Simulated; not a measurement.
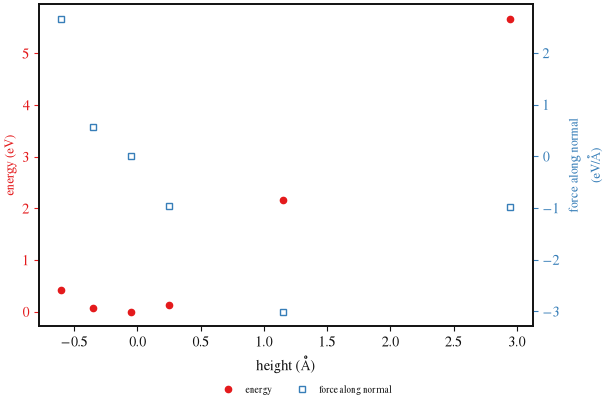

The figure shows the energy and force along normal against height for F lifted off a slab of content Li₄.

The given structure:
```xyz
5
Lattice="3.0534 0.0000 0.0000 0.0000 3.0534 0.0000 0.0000 0.0000 25.4772" Properties=species:S:1:pos:R:3 pbc="T T T"
Li    1.5267    1.5267    8.5000
Li    0.0000    0.0000   10.6592
Li    1.5267    1.5267   12.9039
Li    0.0000    0.0000   15.0690
F     1.5267    1.5267   15.0180
```

Computed with an electronic-structure code: energy and normal force of an adatom against its height over the highest atom of the given rigid slab, above the lowest point of a coarse grid of places, energies count from that point, plane waves with PAW datasets, Γ-centred k mesh. Level: PBEsol, no spin polarisation.

wave cutoff 420 eV; k mesh 9×9×1; occupations Gaussian; smearing width 0.1 eV; boundary dipole corrected; adsorbate F.

The points at height 0.649 Å and 1.949 Å are left out of the plot. What values does the calculation give there?

| height (Å) | energy (eV) | force along normal (eV/Å) |
| --- | --- | --- |
| 0.649 | 0.784 | −2.237 |
| 1.949 | 4.210 | −2.050 |

Caveats: no spin polarisation, a magnetic state may lie lower; without spin the lifted atom lies too high; xc potential rough in thin density.

Wall-clock times with 5 atoms in the input: PBEsol single point (7 runs), 4.9 to 10 s each; PBEsol relaxation, 39 s. They ran on one thread (processor not recorded). Launch command: `dft run input.yaml --threads 1 --pin off --max-ram 3072MiB --backend cpu --events-out ev --progress --plain --runs-dir out`. Each time covers all that its run computed. The program was a development build.
